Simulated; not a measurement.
## Wannier-function calculation of Ag$_{3}$Sb

Ag$_{3}$Sb (4 atoms in the cell), computed with DFT, PBE, plane waves, PAW, no spin polarisation.

The structure derives from an entry of the Crystallography Open Database. The geometry comes from this level: r2SCAN. It belongs to a series of runs on one base structure; here: no frozen window. Figures and captions count atoms from 1; the log counts them from 0 in places.

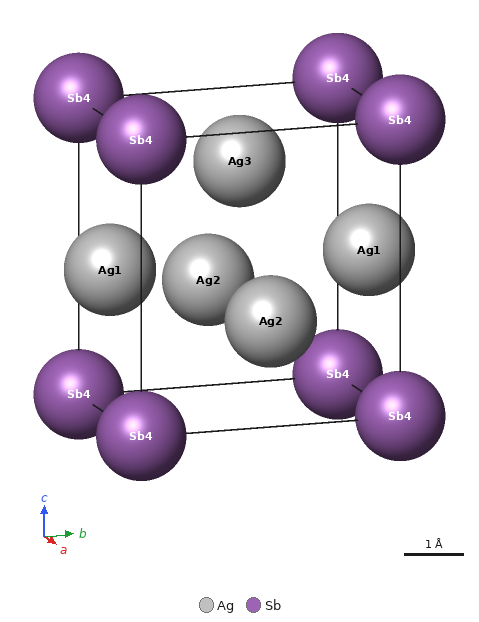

Figure 1. The input geometry (spheres-only view of the cell of the calculation, seen slightly off an axis; atoms are numbered from 1 in the order of the input). An atom can appear more than once, as a periodic image.

**Input**
```yaml
crystal:
  lattice:
    - [3.3014045989, 0.0, 0.0]
    - [0.0, 4.6438001845, 0.0]
    - [0.0, 0.0, 5.1653164603]
  atoms:
    - { symbol: Ag, position: [0.5, 0.0, 0.493704499] }
    - { symbol: Ag, position: [0.0, 0.5, 0.3559936304] }
    - { symbol: Ag, position: [0.5, 0.5, 0.8269585481] }
    - { symbol: Sb, position: [0.0, 0.0, 0.0033433225] }
kpoints:
  mp_grid: { grid: [6, 4, 4] }
  band_path:
    path:
      - [[0.0, 0.0, 0.0], [0.5, -1.031458974041e-33, 5.664286394188e-18], [0.5, 0.5, 5.664286394188e-18], [-8.446458481279e-50, 0.5, -7.451878206737e-34], [0.0, 0.0, 0.0], [-1.394864454324e-34, -2.570724850616e-50, 0.5], [0.5, -1.031458974041e-33, 0.5], [0.5, 0.5, 0.5], [-1.394864454324e-34, 0.5, 0.5], [-1.394864454324e-34, -2.570724850616e-50, 0.5]]
      - [[0.5, -1.031458974041e-33, 5.664286394188e-18], [0.5, -1.031458974041e-33, 0.5]]
      - [[-8.446458481279e-50, 0.5, -7.451878206737e-34], [-1.394864454324e-34, 0.5, 0.5]]
      - [[0.5, 0.5, 5.664286394188e-18], [0.5, 0.5, 0.5]]
    npoints: 10
hamiltonian:
  xc: pbe
scf:
  occupations: { method: fermi_dirac, width: 0.02 }
  n_extra_bands: 15
output:
  forces: false
  stress: false
  eigenvalues: true
  wannier:
    kmesh: [6, 4, 4]
    projections: [{ species: Ag, l: d, shell: 4 }]
    minimise: true
    write_hr: true
    conv_tol: 1.0e-08
    max_iter: 1000
    disentanglement: { window: [-4.15, 20.17] }
  write_density: true
  write_potential: true
  elf: true
  volumetric_format: npy
```

**File wannier.win**
```
! dft wannier90 interface
! projections by site (counted from 0) and shell: 0 4D, 1 4D, 2 4D
! states of the run's bands (counted from 1): 1-43
num_bands = 43
num_wann  = 15
num_iter  = 2000
conv_tol = 1e-8
conv_window = 5
dis_win_min = -4.15
dis_win_max = 20.17
dis_num_iter = 10000
guiding_centres = true
write_hr = true

begin unit_cell_cart
Ang
             3.3014045989                      0.0                      0.0
                      0.0             4.6438001845                      0.0
                      0.0                      0.0             5.1653164603
end unit_cell_cart

begin atoms_frac
Ag                       0.5                      0.0              0.493704499
Ag                       0.0                      0.5             0.3559936304
Ag                       0.5                      0.5             0.8269585481
Sb                       0.0                      0.0             0.0033433225
end atoms_frac

mp_grid = 6 4 4
```

Run as:
```bash
dft run input.yaml --threads 4 --pin off --max-ram 3686MiB --backend cpu --events-out ev --progress --plain --runs-dir out
```

**Output**
```
scf.n_extra_bands = 15 over 36 filled bands (N_el = 72.0): the run solves 51 bands
Engine: dft, aarch64-unknown-linux-gnu
Pseudopotentials: kind: paw
Pseudopotential: Ag, paw, valence charge 19, recommended cutoff 420 eV (normal), Ag.paw
Pseudopotential: Sb, paw, valence charge 15, recommended cutoff 420 eV (normal), Sb.paw
Functional definition: PBE
  parameter kappa = 0.804
  parameter beta = 0.06672455060314922
  exchange = pbe_x(kappa = kappa, mu = beta*pi^2/3)
  correlation = pbe_c(beta = beta)
Crystal: 4 atoms, lattice volume = 79.190 Å³
Basis set: ecut = 420 eV, 1549 PW (Γ)
Bands: 51, of which v1, the nominal top of the filled ones, is band 36 counted from 1 (35 counted from 0)
Symmetry: 4 space group operations
Space group: Pmm2 (ITA 25), of the structure as read, at distance tolerance 4.3e-5 Å
k-points: 36 of 96 (time reversal used)
Non-local potential: Ag, projectors of the file, l = 0: 3, l = 1: 2, l = 2: 2, l = 3: 1
Non-local potential: Sb, projectors of the file, l = 0: 2, l = 1: 2, l = 2: 2, l = 3: 2
PAW form: soft (Blöchl's): semilocal exchange-correlation on the pseudo side does not see the compensation charge
PAW one-centre angular grid: Ag, 590 points (default); XC on 64 Gauss nodes
PAW one-centre angular grid: Sb, 590 points (default); XC on 64 Gauss nodes
Initial density: superposition of atomic densities (neutral atoms: chi_scale 0, normalization atom), corrected by the library's trained network
Initial wavefunctions: pseudopotential atomic-orbital guess
Functional: x = pbe(κ = 0.804, μ = 0.2195149727645171), c = pbe(β = 0.06672455060314922)
SCF iter   1: F=—  HF=-29255.799732 eV  |F-HF|=—  |Δ(HF+E_count)|=         —  Δρ=3.30e-3  dr2=2.56e-2  ethr=1.77e-3  ⟨swp⟩=6.3  Hψ=7550  notcnv=0  defer=143
preconditioner: auto → Kerker (q_TF=auto, 2.685 Å⁻¹)  [metal: Δε(μ)=0.036 eV  Ē_g=13.271 eV  σ=0.020 eV  W_gap=0.41  n_scr=28 (ndim 8)  ℏωp=25.7 eV  f_vac=0.000  D(μ)=2.97/eV (n_scr^D=20)]
SCF iter   2: F=—  HF=-29255.796587 eV  |F-HF|=—  |Δ(HF+E_count)|=   3.15e-3  Δρ=2.20e-3  dr2=1.29e-2  ethr=3.56e-5  ⟨swp⟩=2.0  Hψ=2561  notcnv=0  defer=315
SCF iter   3: F=—  HF=-29255.793021 eV  |F-HF|=—  |Δ(HF+E_count)|=   3.57e-3  Δρ=6.71e-4  dr2=7.97e-4  ethr=1.79e-5  ⟨swp⟩=2.2  Hψ=2294  notcnv=0  defer=315
SCF iter   4: F=—  HF=-29255.792820 eV  |F-HF|=—  |Δ(HF+E_count)|=   2.01e-4  Δρ=2.99e-4  dr2=6.51e-5  ethr=1.11e-6  ⟨swp⟩=2.2  Hψ=2121  notcnv=0  defer=315
SCF iter   5: F=—  HF=-29255.792826 eV  |F-HF|=—  |Δ(HF+E_count)|=   6.26e-6  Δρ=8.08e-5  dr2=9.11e-6  ethr=9.04e-8  ⟨swp⟩=2.1  Hψ=2200  notcnv=0  defer=315
SCF iter   6: F=—  HF=-29255.792825 eV  |F-HF|=—  |Δ(HF+E_count)|=   1.21e-6  Δρ=2.50e-5  dr2=5.92e-7  ethr=1.27e-8  ⟨swp⟩=2.2  Hψ=2153  notcnv=0  defer=315
SCF iter   7: F=—  HF=-29255.792825 eV  |F-HF|=—  |Δ(HF+E_count)|=   1.01e-7  Δρ=1.24e-5  dr2=1.27e-7  ethr=1.39e-10  ⟨swp⟩=11.0  Hψ=8255  notcnv=0
SCF iter   8: F=-29255.792825 eV  HF=-29255.792825 eV  |F-HF|=5.41e-9  |Δ(HF+E_count)|=   2.88e-8  Δρ=3.39e-6  dr2=1.20e-8  ethr=1.39e-10  ⟨swp⟩=2.0  Hψ=3306  notcnv=0
SCF 1 converged in 8 iterations: F = -29255.792825 eV  dr2 = 1.20e-8
  greatest PAW one-centre occupation: 1.000 electrons in one spin orbital (limit 2), on the Ag atom at site 1 (counted from 0), in its partial waves of l = 0
```

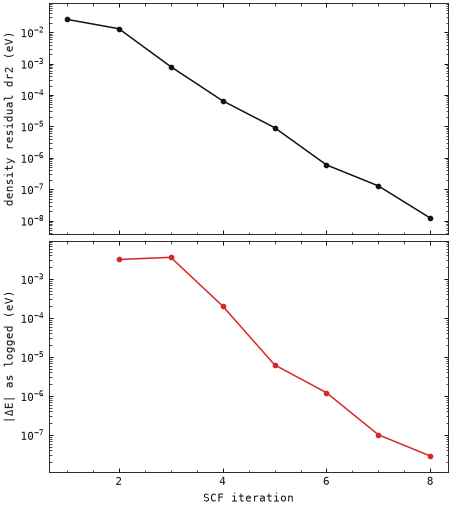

Figure 2. Convergence of the self-consistent field: density residual dr2 and size of the energy change against the SCF iteration. The residual falls at every step.

```
NSCF: frozen V_eff on 124 k-points
NSCF: frozen V_eff on 39 k-points
WARN: eigensolver did not converge (k=30): 1 band(s) unlocked after 20 sweeps at ethr=2.08e-12 eV (storage-precision floor; scheduled 1.00e-12 eV) (lowest unlocked band 50, counted from 0; max residual 7.83e-6 eV among the unlocked bands, 7.83e-6 eV over every band; other slots of this pass that fall short are told together in one closing line; warning suppressed until the next SCF loop or pass starts)
WARN: eigensolver did not converge in 2 slots of this pass, the one above among them; of largest residual over every band (k=30): 1 band(s) unlocked (lowest unlocked band 50, counted from 0; max residual 7.83e-6 eV among the unlocked bands, 7.83e-6 eV over every band); of lowest unlocked band (k=30): band 50
the Wannier pass solved 39 of the 96 points of its mesh, and has the states at the others by symmetry: states obtained by the crystal's operations at points that were solved too leave a residual of 7.40e-13 eV (read by the count's bands and the next), within 1.11e-5 eV
SCF converged after 8 iterations
Free energy (F): -29255.792825 eV
Harris-Foulkes:  -29255.792825 eV  (|F-HF|=5.41e-9)
Internal energy: -29255.789258 eV  (E = F + TS)
E sigma→0 (E₀):  -29255.791042 eV
Entropy (-TS):   -0.003567 eV (-0.892 meV/atom)
Fermi energy:    15.321352 eV
--- Per-component energies (eV) ---
  E_band       = -921.896531
  E_kinetic    = 1788.751756
  E_local      = -8632.485459  (includes V_loc(G=0)·N_el)
  E_nonlocal   = 602.873565
  E_hartree    = 3924.654146
  E_xc         = -692.965101
  E_vxc        = -800.826747  (∫ρ·V_xc dr)
  E_paw        = -16281.824530  (= ΣΔE_a)
  E_vpaw       = -1729.515307  (= ΣTr[D̂ρ^β])
  E_aug_tail   = 0.000958  (compensation charges beyond the density's cutoff)
  E_ewald      = -9964.794593
  E_smearing   = -0.003567  (= −TS)
  E_closure    = 0.000000  (closes the sum)
  Σ components = -29255.792825   (vs F -29255.792825, Δ=0.00e0)
--- Band table (eV; the first three rows and the last of 36) ---
  k-point 0: bands = ["-76.9140", "-76.8466", "-76.7303", "-40.4527", "-40.3803", "-40.3768", "-40.3544", "-40.3199", "-40.3082", "-40.2224", "-40.2085", "-40.1616", "-14.1691", "-14.0922", "-14.0845", "-14.0407", "-14.0395", "3.8404", "9.1357", "9.4844", "9.5431", "9.6555", "10.1375", "10.2845", "10.5046", "10.8707", "10.9618", "10.9618", "10.9668", "11.1470", "11.3403", "11.9052", "12.0597", "12.6023", "12.7679", "13.4246", "16.2526", "17.6619", "19.9103", "20.1740", "22.0254", "22.6218", "23.3085", "25.1942", "26.3300", "26.7035", "27.8053", "28.9396", "29.2039", "29.6688", "29.7087"]
  k-point 1: bands = ["-76.9140", "-76.8466", "-76.7304", "-40.4526", "-40.3789", "-40.3766", "-40.3532", "-40.3201", "-40.3083", "-40.2223", "-40.2111", "-40.1618", "-14.1690", "-14.0920", "-14.0845", "-14.0403", "-14.0394", "4.0149", "8.8903", "9.3953", "9.5823", "9.7865", "10.1592", "10.2321", "10.4492", "10.5478", "10.8588", "10.9249", "10.9295", "11.1363", "11.1637", "11.6521", "11.6915", "12.0676", "13.6121", "15.1018", "16.6387", "18.0592", "18.3492", "19.3054", "22.8437", "24.2303", "24.2567", "24.5450", "25.2925", "27.0719", "27.1061", "27.7358", "29.6377", "30.3959", "30.6632"]
  k-point 2: bands = ["-76.9140", "-76.8466", "-76.7304", "-40.4525", "-40.3777", "-40.3764", "-40.3518", "-40.3203", "-40.3083", "-40.2222", "-40.2138", "-40.1620", "-14.1689", "-14.0918", "-14.0845", "-14.0399", "-14.0394", "4.2216", "8.2983", "9.5400", "9.7820", "9.8720", "10.1323", "10.1826", "10.2135", "10.7011", "10.8587", "10.8957", "10.9198", "11.1211", "11.1258", "11.2163", "11.2815", "12.0752", "14.6009", "15.3324", "16.9835", "17.7443", "18.5290", "20.4923", "21.2280", "22.8143", "23.3329", "26.5730", "26.9732", "27.4606", "28.1656", "28.6971", "29.0978", "29.5626", "29.5733"]
  k-point 35: bands = ["-76.9132", "-76.8459", "-76.7299", "-40.4521", "-40.3950", "-40.3724", "-40.3608", "-40.3349", "-40.2990", "-40.2305", "-40.2109", "-40.1699", "-14.1198", "-14.1120", "-14.0797", "-14.0374", "-14.0362", "6.0446", "9.1898", "9.3257", "9.6704", "9.9151", "10.1651", "10.4423", "10.5586", "10.8394", "10.9710", "11.1623", "11.4684", "11.4700", "11.4844", "11.6931", "11.8149", "11.9355", "13.0697", "13.3905", "15.1583", "16.5264", "16.6120", "17.3644", "22.1142", "23.8802", "24.7355", "25.9274", "26.2042", "26.7873", "27.0176", "27.7458", "27.7649", "28.1824", "28.5147"]
Wannier search: line search 1 of at most 1000: gauge-dependent spread (as the search counts it) 0.0470879 Å², largest recent change 5.4e-4 Å² and fall left 3.7e-8 Å² against conv_tol 1.0e-8 Å², 0 stops escaped
WARN: [file] 394 periodic images of 264 elements of H(R) lie 4.88e-4 to 1.95e-3 Å beyond their element's nearest image, near the 9.77e-4 Å window within which an element is shared among its images; whether they share it moves the interpolated H(k) by 1.7e-3 eV (Frobenius norm, root mean square over the Brillouin zone); at the model's own mesh points H(k) does not change
```

**File rho_z.tsv**
```
# z_ang	rho[e/angstrom^3]
# format = dft-planar-average/11
# lattice	3.301404599	0.000000000	0.000000000
# lattice	0.000000000	4.643800184	0.000000000
# lattice	0.000000000	0.000000000	5.165316460
# sites	4
# site	47	1.650702299	0.000000000	2.550139975
# site	47	0.000000000	2.321900092	1.838819759
# site	47	1.650702299	2.321900092	4.271502600
# site	51	0.000000000	0.000000000	0.017269319
0.000000	1.087869e0
0.143481	9.788110e-1
0.286962	7.537826e-1
0.430443	5.192141e-1
0.573924	3.533902e-1
0.717405	2.671925e-1
0.860886	2.394970e-1
1.004367	2.616507e-1
1.147848	3.534362e-1
1.291329	5.356238e-1
1.434810	7.981225e-1
1.578291	1.090393e0
1.721772	1.341686e0
1.865253	1.504972e0
2.008734	1.580035e0
2.152215	1.601121e0
2.295696	1.596451e0
2.439177	1.557093e0
2.582658	1.447176e0
2.726139	1.243681e0
2.869620	9.665965e-1
3.013101	6.776704e-1
3.156582	4.468491e-1
3.300063	3.131289e-1
3.443544	2.842385e-1
3.587025	3.596012e-1
3.730506	5.377787e-1
3.873987	7.970345e-1
4.017468	1.077122e0
4.160949	1.292332e0
4.304430	1.369522e0
4.447911	1.295738e0
4.591392	1.138670e0
4.734873	1.011322e0
4.878354	9.935228e-1
5.021835	1.059167e0
```

**File v_z.tsv**
```
# z_ang	v_es[eV]	v_tot[eV]
# format = dft-planar-average/11
# xc	pbe
# density_cutoff_ev	1680
# datasets	Ag=:simpson_from_first_knot:soft	Sb=:simpson_from_first_knot:soft
# lattice	3.301404599	0.000000000	0.000000000
# lattice	0.000000000	4.643800184	0.000000000
# lattice	0.000000000	0.000000000	5.165316460
# sites	4
# site	47	1.650702299	0.000000000	2.550139975
# site	47	0.000000000	2.321900092	1.838819759
# site	47	1.650702299	2.321900092	4.271502600
# site	51	0.000000000	0.000000000	0.017269319
0.000000	8.059729e0	-3.765460e0
0.143481	8.955836e0	-2.413249e0
0.286962	9.716688e0	-1.183976e0
0.430443	1.050417e1	7.980327e-2
0.573924	1.137774e1	1.406867e0
0.717405	1.230684e1	2.673175e0
0.860886	1.306902e1	3.550582e0
1.004367	1.332808e1	3.676867e0
1.147848	1.298387e1	2.992918e0
1.291329	1.215864e1	1.707614e0
1.434810	1.108936e1	9.816596e-2
1.578291	9.859199e0	-1.737591e0
1.721772	8.501272e0	-3.717188e0
1.865253	7.244623e0	-5.525794e0
2.008734	6.321108e0	-6.838039e0
2.152215	5.889272e0	-7.445934e0
2.295696	6.031437e0	-7.251673e0
2.439177	6.725541e0	-6.279280e0
2.582658	7.858070e0	-4.665769e0
2.726139	9.246792e0	-2.661017e0
2.869620	1.064296e1	-6.074651e-1
3.013101	1.189193e1	1.270193e0
3.156582	1.299690e1	2.894688e0
3.300063	1.374860e1	3.978523e0
3.443544	1.389173e1	4.205206e0
3.587025	1.337877e1	3.493276e0
3.730506	1.235740e1	2.042317e0
3.873987	1.112795e1	2.489960e-1
4.017468	9.850360e0	-1.593587e0
4.160949	8.539343e0	-3.396930e0
4.304430	7.257751e0	-5.061889e0
4.447911	6.234224e0	-6.336223e0
4.591392	5.695888e0	-7.005416e0
4.734873	5.720477e0	-6.981369e0
4.878354	6.233301e0	-6.315139e0
5.021835	7.078178e0	-5.162025e0
```

**File wannier.spreads.toml**
```
omega_i_ang2 = 10.738950674189333
omega_d_ang2 = 0.00014135886173755654
omega_od_ang2 = 0.04632602242311904
omega_total_ang2 = 10.785418055474189
least_projectability = 0.9787597925453282
b_vectors_match_mmn = true
n_iter = 16
converged = true
rejected_fitted_steps = 0
dis_converged = true
dis_n_iter = 203
dis_n_moved = 0

[[wannier]]
r = [1.6507022994586804, 0.0000000000162481217882338, 2.5528607460917465]
spread = 0.7045784252063783

[[wannier]]
r = [0.000000000005034456734151198, 2.321900092252797, 1.8406933578464826]
spread = 0.7056282252851496

[[wannier]]
r = [1.6507022994482456, 0.000000000006890146371209233, 2.5498022289373132]
spread = 0.7117833474343165

[[wannier]]
r = [1.6507022994474654, 2.3219000922461683, 4.2760566627046135]
spread = 0.7129328124802718

[[wannier]]
r = [1.6507022994339478, 2.3219000922453454, 4.275426447046653]
spread = 0.7154546234393386

[[wannier]]
r = [1.650702299455554, -0.000000000014857187064874043, 2.552566203330332]
spread = 0.7158076026424034

[[wannier]]
r = [1.6507022994548672, 2.3219000922341055, 4.2755126259986636]
spread = 0.7165962115464453

[[wannier]]
r = [1.650702299449189, 2.3219000922319695, 4.268830528103848]
spread = 0.7174423663661678

[[wannier]]
r = [0.000000000001850884813955881, 2.3219000922508064, 1.8381259863746966]
spread = 0.7224027242176021

[[wannier]]
r = [1.6507022994386515, 0.000000000013327351277699426, 2.5487224720829387]
spread = 0.7235327233049844

[[wannier]]
r = [1.650702299440144, 2.321900092272619, 4.273823003419887]
spread = 0.723844757503457

[[wannier]]
r = [1.6507022994526042, -0.00000000001746335465074359, 2.5473283055927034]
spread = 0.7247556486775171

[[wannier]]
r = [0.000000000014680032408299734, 2.321900092234038, 1.8355133584544945]
spread = 0.7279581218271147

[[wannier]]
r = [0.000000000005749071306556845, 2.321900092251606, 1.8386079603380496]
spread = 0.73067297012539

[[wannier]]
r = [0.000000000011143299360703442, 2.3219000922491526, 1.8381753228737054]
spread = 0.7320274954169737

[[curvature_check]]
after_line_search = 16
omega_tilde_before_ang2 = 0.0464673812848566
krylov_steps = 36
lowest_ritz_value_ang2 = 1.2586245901251704e-5
residual_ang2 = 7.666946752886461e-14
settled = true
outcome = "no-negative-curvature"
```

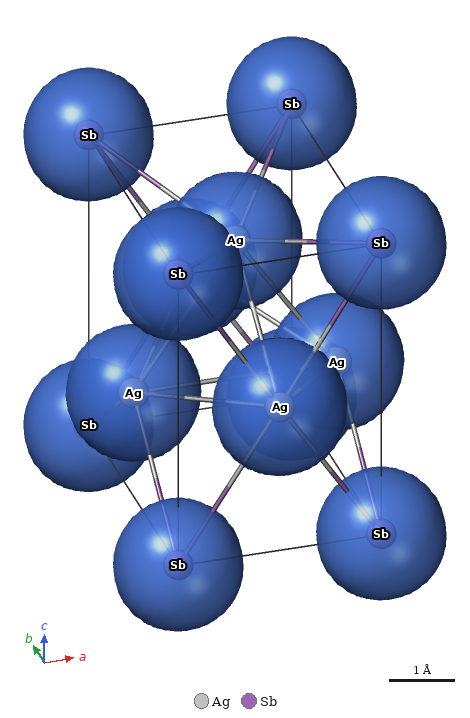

Figure 3. Isosurface of the valence electron density at 0.5 e/Å³ (blue), seen at an oblique angle. Sticks mark near contacts. The outline is the cell set on symmetry axes. At this value the density breaks into separate islands; it holds about 85 % of the electrons treated as valence (semicore included). It is pinched off along the Ag–Ag (2.89 Å), Ag–Sb (2.95 Å), Ag–Ag (2.94 Å) and Ag–Sb (3.02 Å) contacts. On the grid the lowest density along these lines, outside the cores, is 0.22 e/Å³ (Ag–Ag, 2.89 Å), 0.24 e/Å³ (Ag–Sb, 2.95 Å), 0.2 e/Å³ (Ag–Ag, 2.94 Å) and 0.21 e/Å³ (Ag–Sb, 3.02 Å). In a PAW calculation such maps are meaningful between the atoms, not at the nuclei.

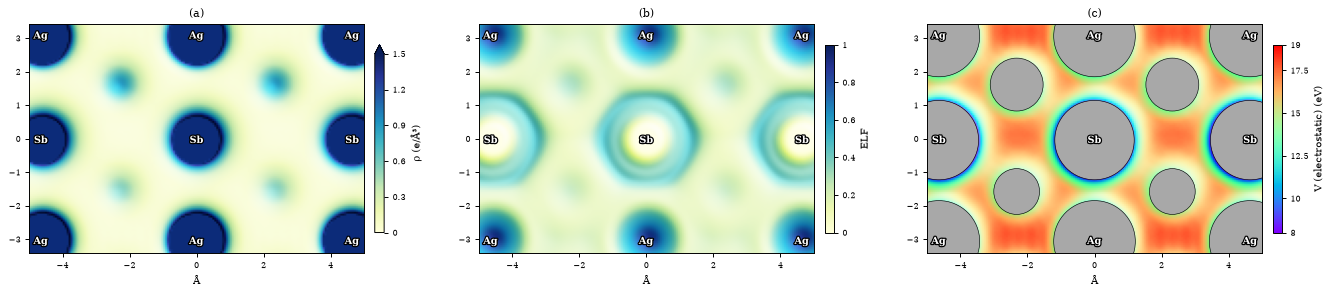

Figure 4. (a) valence charge density (pseudo); (b) electron localisation function; (c) electrostatic potential energy of an electron on the (101) plane of the conventional cell. Grey discs, where drawn, cover atomic cores. The section cuts through Ag and Sb sites. Ag–Sb (3.02 Å): ρ is about 0.21 e/Å³ halfway; the ELF is about 0.30 at the midpoint. Ag–Sb (3.11 Å): the density is about 0.19 e/Å³ at the midpoint; the ELF is about 0.25 at the midpoint. Away from the nuclei the density in this plane falls to 0.1 e/Å³ at its lowest. The strong features right at Ag lie inside the PAW spheres (semicore, d or f shells) and say nothing about bonding. Outside the cores the potential energy rises away from the atoms and is highest about 1.7 Å from the nearest atoms; outside the discs it spans about 9 eV, and its zero is arbitrary.

**Results in brief**

| quantity | value |
| --- | --- |
| outcome | converged |
| space group (tolerance 0.01 Å) | Pmm2 (25) |
| electrons treated | 72 |
| free energy | −29255.7928 eV |
| total spread of the Wannier functions | 10.785 Å² |
| Fermi energy | 15.321 eV |
| band gap | none (metallic) |
| hardware | 4 threads of Arm Neoverse V1, 24 GiB of memory available, shared host |
| wall time | 16 s (CPU time 60 s) |
| peak memory | 0.58 GiB |

**Remarks**

Settings chosen away from the usual ones: no frozen window. The program warns: the eigensolver left some states unconverged.
